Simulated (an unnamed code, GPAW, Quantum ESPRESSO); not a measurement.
# Simulated XPS, UPS and emission spectra of MnS, part 6 of 7

Wanted: projected DOS of MnS, weighted into photoemission and X-ray emission spectra, at several levels of theory.

unnamed code, Quantum ESPRESSO 7.5 and GPAW 26.7.0; DFT, PBE, plane-wave PAW, default files, scalar-relativistic (the session's first sound run).

So far. Step 2 (Self-consistent run, DOS and bands): At the Fermi level the DOS is 0.94 states/eV a cell, and on the broadened curves Mn 3d holds 60 % of the total there. Step 5 (Without spin): Of the bands kept, 3 cross the Fermi level on this path.

## (9) Quantum ESPRESSO: bands

Level of this step: DFT, PBE, plane waves, ultrasoft GBRV pseudopotentials, scalar-relativistic (Quantum ESPRESSO).

The bands are solved at chosen points on the fixed potential.

File bands.in:

```
&control
  calculation = 'bands'
  prefix = 'pes'
  outdir = './tmp'
  pseudo_dir = './pp'
  verbosity = 'high'
/
&system
  ibrav = 0
  nat = 2
  ntyp = 2
  ecutwfc = 40.0
  ecutrho = 200.0
  occupations = 'smearing'
  nbnd = 20
  smearing = 'fd'
  degauss = 0.00367
  nspin = 2
  starting_magnetization(1) = 0.267
/
&electrons
  conv_thr = 2e-09
  mixing_beta = 0.3
  electron_maxstep = 120
  diago_full_acc = .true.
/
ATOMIC_SPECIES
Mn 54.9380 mn_pbe_v1.5.uspp.F.UPF
S 32.0600 s_pbe_v1.4.uspp.F.UPF
CELL_PARAMETERS angstrom
 1.829996014 1.056548691 2.970920278
 -1.829996014 1.056548691 2.970920278
 0.000000000 -2.113097382 2.970920278
ATOMIC_POSITIONS crystal
Mn 0.000000000 0.000000000 0.000000000
S 0.500000000 0.500000000 0.500000000
K_POINTS crystal
87
 0.00000000 0.00000000 0.00000000 1
 0.04166667 0.04166667 0.04166667 1
 0.08333333 0.08333333 0.08333333 1
 0.12500000 0.12500000 0.12500000 1
 0.16666667 0.16666667 0.16666667 1
 0.20833333 0.20833333 0.20833333 1
 ! [... 79 more points ...]
 0.04166667 0.00000000 0.04166667 1
 0.00000000 0.00000000 0.00000000 1
```

Run with:

```bash
$ OMP_NUM_THREADS=1 mpirun -n 2 pw.x -nk 2 -in bands.in > bands.out
```

The program printed:

```text
[banner, memory and clock lines left out]
Program PWSCF v.7.5 starts

          URL

     Atomic positions and unit cell read from directory:
     ./tmp/pes.save/

     Message from routine setup:
     using ibrav=0 with symmetry is DISCOURAGED, use correct ibrav instead

     G-vector sticks info

     bravais-lattice index     =            0
     lattice parameter (alat)  =       6.8895  a.u.
     unit-cell volume          =     232.5833 (a.u.)^3
     number of atoms/cell      =            2
     number of atomic types    =            2
     number of electrons       =        21.00
     number of Kohn-Sham states=           20
     kinetic-energy cutoff     =      40.0000  Ry
     charge density cutoff     =     200.0000  Ry
     Exchange-correlation=  SLA  PW   PBX  PBC
                           (   1   4   3   4   0   0   0)

     celldm(1)=   6.889483  celldm(2)=   0.000000  celldm(3)=   0.000000
     celldm(4)=   0.000000  celldm(5)=   0.000000  celldm(6)=   0.000000

     crystal axes: (cart. coord. in units of alat)
               a(1) = (   0.501952   0.289802   0.814898 )
               a(2) = (  -0.501952   0.289802   0.814898 )
               a(3) = (   0.000000  -0.579604   0.814898 )

     reciprocal axes: (cart. coord. in units 2 pi/alat)
               b(1) = (  0.996111  0.575105  0.409049 )
               b(2) = ( -0.996111  0.575105  0.409049 )
               b(3) = (  0.000000 -1.150210  0.409049 )

     PseudoPot. # 1 for Mn read from file:
     ./pp/mn_pbe_v1.5.uspp.F.UPF
     Pseudo is Ultrasoft + core correction, Zval = 15.0
     Generated by new atomic code, or converted to UPF format
     Using radial grid of  859 points,  6 beta functions with:
                l(1) =   0
                l(2) =   0
                l(3) =   1
                l(4) =   1
                l(5) =   2
                l(6) =   2
     Q(r) pseudized with  8 coefficients,  rinner =    0.950   0.950   0.950
                                                       0.950   0.950

     PseudoPot. # 2 for S  read from file:
     ./pp/s_pbe_v1.4.uspp.F.UPF
     Pseudo is Ultrasoft + core correction, Zval =  6.0
     Generated by new atomic code, or converted to UPF format
     Using radial grid of  907 points,  6 beta functions with:
                l(1) =   0
                l(2) =   0
                l(3) =   1
                l(4) =   1
                l(5) =   2
                l(6) =   2
     Q(r) pseudized with  8 coefficients,  rinner =    1.300   1.300   1.300
                                                       1.300   1.300

     atomic species   valence    mass     pseudopotential
     Mn               15.00    54.93800     Mn( 1.00)
     S                 6.00    32.06000     S ( 1.00)

     Starting magnetic structure
     atomic species   magnetization
     Mn              0.267
     S               0.000

     12 Sym. Ops., with inversion, found

                                    s                        frac. trans.

      isym =  1     identity

 cryst.   s( 1) = (     1          0          0      )
                  (     0          1          0      )
                  (     0          0          1      )

 cart.    s( 1) = (  1.0000000  0.0000000 -0.0000000 )
                  (  0.0000000  1.0000000 -0.0000000 )
                  (  0.0000000 -0.0000000  1.0000000 )

      isym =  2     180 deg rotation - cart. axis [1,0,0]

 cryst.   s( 2) = (     0         -1          0      )
                  (    -1          0          0      )
                  (     0          0         -1      )

 cart.    s( 2) = (  1.0000000 -0.0000000  0.0000000 )
                  (  0.0000000 -1.0000000  0.0000000 )
                  (  0.0000000  0.0000000 -1.0000000 )

      isym =  3     120 deg rotation - cryst. axis [0,0,1]

 cryst.   s( 3) = (     0          1          0      )
                  (     0          0          1      )
                  (     1          0          0      )

 cart.    s( 3) = ( -0.5000000 -0.8660254 -0.0000000 )
                  (  0.8660254 -0.5000000 -0.0000000 )
                  (  0.0000000  0.0000000  1.0000000 )

      isym =  4     120 deg rotation - cryst. axis [0,0,-1]

 cryst.   s( 4) = (     0          0          1      )
                  (     1          0          0      )
                  (     0          1          0      )

 cart.    s( 4) = ( -0.5000000  0.8660254 -0.0000000 )
                  ( -0.8660254 -0.5000000 -0.0000000 )
                  ( -0.0000000  0.0000000  1.0000000 )

      isym =  5     180 deg rotation - cryst. axis [0,1,0]

 cryst.   s( 5) = (    -1          0          0      )
[...]
cart.    s( 5) = ( -0.5000000 -0.8660254  0.0000000 )
[...]
isym =  6     180 deg rotation - cryst. axis [1,1,0]

 cryst.   s( 6) = (     0          0         -1      )
[...]
cart.    s( 6) = ( -0.5000000  0.8660254  0.0000000 )
[...]
isym =  7     inversion

 cryst.   s( 7) = (    -1          0          0      )
[...]
cart.    s( 7) = ( -1.0000000 -0.0000000  0.0000000 )
[...]
isym =  8     inv. 180 deg rotation - cart. axis [1,0,0]

 cryst.   s( 8) = (     0          1          0      )
[...]
cart.    s( 8) = ( -1.0000000  0.0000000 -0.0000000 )
[...]
isym =  9     inv. 120 deg rotation - cryst. axis [0,0,1]

 cryst.   s( 9) = (     0         -1          0      )
[...]
cart.    s( 9) = (  0.5000000  0.8660254  0.0000000 )
[...]
isym = 10     inv. 120 deg rotation - cryst. axis [0,0,-1]

 cryst.   s(10) = (     0          0         -1      )
[...]
cart.    s(10) = (  0.5000000 -0.8660254  0.0000000 )
[...]
isym = 11     inv. 180 deg rotation - cryst. axis [0,1,0]

 cryst.   s(11) = (     1          0          0      )
                  (     0          0          1      )
                  (     0          1          0      )

 cart.    s(11) = (  0.5000000  0.8660254 -0.0000000 )
                  (  0.8660254 -0.5000000 -0.0000000 )
                  (  0.0000000  0.0000000  1.0000000 )

      isym = 12     inv. 180 deg rotation - cryst. axis [1,1,0]

 cryst.   s(12) = (     0          0          1      )
                  (     0          1          0      )
                  (     1          0          0      )

 cart.    s(12) = (  0.5000000 -0.8660254 -0.0000000 )
                  ( -0.8660254 -0.5000000 -0.0000000 )
                  ( -0.0000000  0.0000000  1.0000000 )

   Cartesian axes

     site n.     atom                  positions (alat units)
[...]
Computing kpt #:    83  of    87 on this pool

     Computing kpt #:    84  of    87 on this pool

     Computing kpt #:    85  of    87 on this pool

     Computing kpt #:    86  of    87 on this pool

     Computing kpt #:    87  of    87 on this pool

     ethr =  9.52E-12,  avg # of iterations = 36.6

     End of band structure calculation

 ------ SPIN UP ------------

          k = 0.0000 0.0000 0.0000 (   959 PWs)   bands (ev):

   -71.3020 -40.0375 -40.0374 -40.0374  -4.1106   7.2780   7.2780   7.2924
     7.3806   7.3806   8.7214   8.7214   8.7702  12.5323  19.1828  19.1828
    19.2630  21.3121  22.3354  22.3354

          k = 0.0000 0.0000 0.0511 (   962 PWs)   bands (ev):

   -71.3020 -40.0376 -40.0374 -40.0374  -4.0920   7.2552   7.2669   7.2669
     7.3302   7.3302   8.6709   8.8007   8.8007  12.6658  19.0582  19.1851
    19.1851  21.5253  21.8319  21.8319

          k = 0.0000 0.0000 0.1023 (   956 PWs)   bands (ev):

   -71.3020 -40.0381 -40.0375 -40.0375  -4.0368   7.1225   7.1225   7.1232
     7.3278   7.3278   8.4439   9.0002   9.0002  13.0109  18.6233  19.1702
    19.1702  21.2004  21.2004  21.9143

          k = 0.0000 0.0000 0.1534 (   968 PWs)   bands (ev):

   -71.3019 -40.0389 -40.0376 -40.0376  -3.9465   6.8517   6.9094   6.9094
     7.3657   7.3657   8.2284   9.2606   9.2606  13.4556  18.1663  19.0600
    19.0600  20.7433  20.7433  22.1190

          k = 0.0000-0.0000 0.2045 (   986 PWs)   bands (ev):

   -71.3019 -40.0398 -40.0378 -40.0378  -3.8239   6.4359   6.6853   6.6853
     7.4186   7.4186   8.1022   9.5458   9.5458  13.8879  17.8013  18.7569
    18.7569  20.5796  20.5796  22.1237

          k =-0.0000 0.0000 0.2557 (   983 PWs)   bands (ev):

   -71.3018 -40.0410 -40.0379 -40.0379  -3.6734   5.9334   6.4695   6.4695
     7.4821   7.4821   8.0537   9.8362   9.8362  14.1968  17.6240  18.2979
    18.2979  20.6795  20.6795  22.0666

          k = 0.0000 0.0000 0.3068 (   974 PWs)   bands (ev):

   -71.3017 -40.0422 -40.0381 -40.0381  -3.5010   5.4043   6.2716   6.2716
     7.5520   7.5520   8.0518  10.1196  10.1196  14.2978  17.7035  17.7913
    17.7913  20.9385  20.9385  22.0199

          k =-0.0000 0.0000 0.3579 (   980 PWs)   bands (ev):

   -71.3016 -40.0434 -40.0383 -40.0383  -3.3153   4.8897   6.0975   6.0975
     7.6236   7.6236   8.0761  10.3869  10.3869  14.2038  17.3009  17.3009
    18.0096  21.2936  21.2936  22.0220

          k =-0.0000-0.0000 0.4090 (   992 PWs)   bands (ev):

[...]
18.4276  21.7092  21.7092  22.1031

          k = 0.0000 0.0000 0.4602 (  1002 PWs)   bands (ev):

[...]
18.8405  22.1518  22.1518  22.2867

          k = 0.0000 0.0000 0.5113 (   984 PWs)   bands (ev):

[...]
19.1656  22.5681  22.5733  22.5733

          k = 0.0000-0.0000 0.5624 (   999 PWs)   bands (ev):

[...]
19.3633  22.8677  22.8965  22.8965

          k = 0.0000 0.0000 0.6136 (  1002 PWs)   bands (ev):

[...]
19.4283  23.0083  23.0219  23.0219

          k = 0.0413 0.0000 0.6136 (   994 PWs)   bands (ev):

[...]
19.4550  22.7090  23.0055  23.4141

          k = 0.0827 0.0000 0.6136 (   994 PWs)   bands (ev):

[...]
19.4930  22.5559  22.9509  23.8624

          k = 0.1240 0.0000 0.6136 (   996 PWs)   bands (ev):

[...]
19.4598  22.6060  22.8448  24.3352

          k = 0.1654 0.0000 0.6136 (  1000 PWs)   bands (ev):

[...]
k = 0.2067 0.0000 0.6136 (   990 PWs)   bands (ev):

[...]
k = 0.2480 0.0000 0.6136 (   988 PWs)   bands (ev):

[...]
k = 0.2894 0.0000 0.6136 (   996 PWs)   bands (ev):

[...]
k = 0.3307 0.0000 0.6136 (   990 PWs)   bands (ev):

[...]
k = 0.7481-0.1455 0.2045 (   992 PWs)   bands (ev):

[...]
k = 0.7272-0.1094 0.2045 (  1002 PWs)   bands (ev):

[...]
k = 0.7064-0.0733 0.2045 (   992 PWs)   bands (ev):

[...]
k = 0.6856-0.0372 0.2045 (   998 PWs)   bands (ev):

[...]
k = 0.6647-0.0011 0.2045 (   996 PWs)   bands (ev):

[...]
k = 0.0623-0.0000-0.0000 (   955 PWs)   bands (ev):

[...]
k = 0.1247-0.0000 0.0000 (   967 PWs)   bands (ev):

[...]
k = 0.1870-0.0000 0.0000 (   975 PWs)   bands (ev):

[...]
k = 0.3117 0.0000-0.0000 (   985 PWs)   bands (ev):

[...]
k = 0.3740-0.0000 0.0000 (   991 PWs)   bands (ev):

[...]
k = 0.4364 0.0000-0.0000 (   989 PWs)   bands (ev):

[...]
k = 0.4987-0.0000-0.0000 (   997 PWs)   bands (ev):

[...]
k = 0.5610-0.0000 0.0000 (   999 PWs)   bands (ev):

[...]
k = 0.6234-0.0000 0.0000 (   993 PWs)   bands (ev):

[...]
k = 0.6857-0.0000-0.0000 (   987 PWs)   bands (ev):

[...]
k = 0.7481-0.0000 0.0000 (   995 PWs)   bands (ev):

[...]
k = 0.6221-0.0727 0.4090 (   995 PWs)   bands (ev):

[...]
k = 0.6117-0.0906 0.4090 (   997 PWs)   bands (ev):

[...]
k = 0.6014-0.1085 0.4090 (   991 PWs)   bands (ev):

[...]
k = 0.2490-0.1438 0.2045 (   994 PWs)   bands (ev):

[...]
k = 0.2075-0.1198 0.1704 (   984 PWs)   bands (ev):

[...]
k = 0.1660-0.0959 0.1363 (   978 PWs)   bands (ev):

[...]
k = 0.1245-0.0719 0.1023 (   980 PWs)   bands (ev):

[...]
k = 0.0830-0.0479 0.0682 (   964 PWs)   bands (ev):

[...]
k = 0.0415-0.0240 0.0341 (   959 PWs)   bands (ev):

[...]
------ SPIN DOWN ----------

[...]
k = 0.0000 0.0000 0.1534 (   968 PWs)   bands (ev):

[...]
k = 0.0000-0.0000 0.2045 (   986 PWs)   bands (ev):

[...]
k =-0.0000 0.0000 0.2557 (   983 PWs)   bands (ev):

[...]
k = 0.0000 0.0000 0.3068 (   974 PWs)   bands (ev):

[...]
k =-0.0000 0.0000 0.3579 (   980 PWs)   bands (ev):

[...]
18.9330  22.0496  22.0496  23.2744

          k =-0.0000-0.0000 0.4090 (   992 PWs)   bands (ev):

[...]
19.4378  22.3470  22.3470  23.3244

          k = 0.0000 0.0000 0.4602 (  1002 PWs)   bands (ev):

[...]
19.9780  22.6727  22.6727  23.4240

          k = 0.0000 0.0000 0.5113 (   984 PWs)   bands (ev):

[...]
20.4479  22.9823  22.9823  23.5883

          k = 0.0000-0.0000 0.5624 (   999 PWs)   bands (ev):

[...]
11.9405  11.9405  12.1117  13.9050  13.9050  14.0409  16.9003  16.9003
    20.7623  23.2146  23.2146  23.7833

          k = 0.0000 0.0000 0.6136 (  1002 PWs)   bands (ev):

   -66.5604 -35.4146 -35.4029 -35.4029  -2.4700   4.1185   7.1634   7.1634
    11.9627  11.9627  12.1613  13.9572  13.9617  13.9617  16.8174  16.8174
    20.8715  23.3027  23.3027  23.8816

          k = 0.0413 0.0000 0.6136 (   994 PWs)   bands (ev):

   -66.5604 -35.4145 -35.4030 -35.4029  -2.4661   4.1346   7.1360   7.1627
    11.9474  11.9624  12.1543  13.7312  13.9232  14.2128  16.7986  16.8849
    20.8191  23.2919  23.2960  24.0445

          k = 0.0827 0.0000 0.6136 (   994 PWs)   bands (ev):

   -66.5604 -35.4144 -35.4033 -35.4030  -2.4546   4.1827   7.0564   7.1598
    11.9066  11.9595  12.1355  13.5188  13.8115  14.4986  16.7492  17.0802
    20.6608  23.2555  23.3852  24.4111

          k = 0.1240 0.0000 0.6136 (   996 PWs)   bands (ev):

   -66.5603 -35.4141 -35.4038 -35.4032  -2.4362   4.2622   6.9327   7.1524
[... further rows ...]
```

Electronic bands along the path, in eV, zero at the Fermi level; # counts the bands kept:

| point | up #6 | up #7 | up #8 | up #9 | down #4 | down #5 | down #6 | down #7 |
| --- | --- | --- | --- | --- | --- | --- | --- | --- |
| Γ | -2.00 | -2.00 | -1.95 | 1.81 | 0.20 | 0.20 | 0.23 | 0.28 |
| T | -2.49 | 0.42 | 0.42 | 2.71 | 1.24 | 1.24 | 1.44 | 3.24 |
| H2 | -2.70 | -2.43 | -2.09 | 4.16 | 0.94 | 0.94 | 1.17 | 1.48 |
| jump to H0 | -2.70 | -2.43 | -2.09 | 4.16 | 0.94 | 0.94 | 1.17 | 1.48 |
| L | -2.50 | 0.42 | 0.42 | 2.77 | 1.23 | 1.24 | 1.43 | 3.23 |
| Γ | -2.00 | -2.00 | -1.95 | 1.81 | 0.20 | 0.20 | 0.23 | 0.28 |
| S0 | -2.56 | -2.23 | -1.44 | 2.50 | 0.16 | 1.35 | 1.48 | 1.50 |
| jump to S2 | -2.56 | -2.23 | -1.44 | 2.50 | 0.16 | 1.35 | 1.48 | 1.50 |
| F | -2.74 | -2.74 | -2.24 | 0.82 | -0.96 | 0.73 | 1.49 | 1.49 |
| Γ | -2.00 | -2.00 | -1.95 | 1.81 | 0.20 | 0.20 | 0.23 | 0.28 |

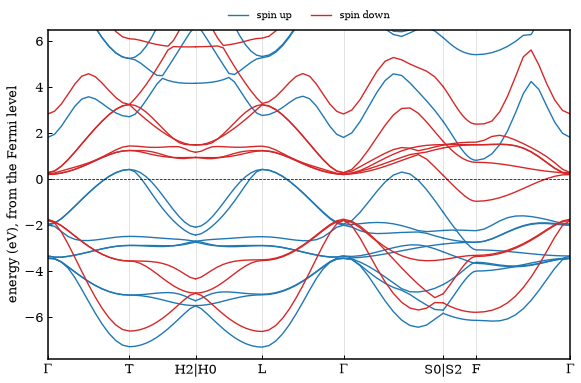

Electronic bands along the path; the two colours are the two spins.

Of the bands kept, 3 cross the Fermi level on this path, both spins counted.

[end of part 6 of 7]

[Logs are printed without paths, hosts, clocks, repeated set-up lines and the standing remarks that a program may print on its own settings, such as how far it seeks lower states.]

[Hosts, paths, dates, database ids (printed as entryN), source tags and the programs' standing remarks are cut or masked in the printed files.]

[Maps of the electrostatic potential energy from the unnamed code leave out the sawtooth potential of an applied field or a dipole correction, so their vacuum need not be flat; work functions include it.]

[Peak lists hold at most the 14 tallest peaks of each spectrum; further lines can be left out.]
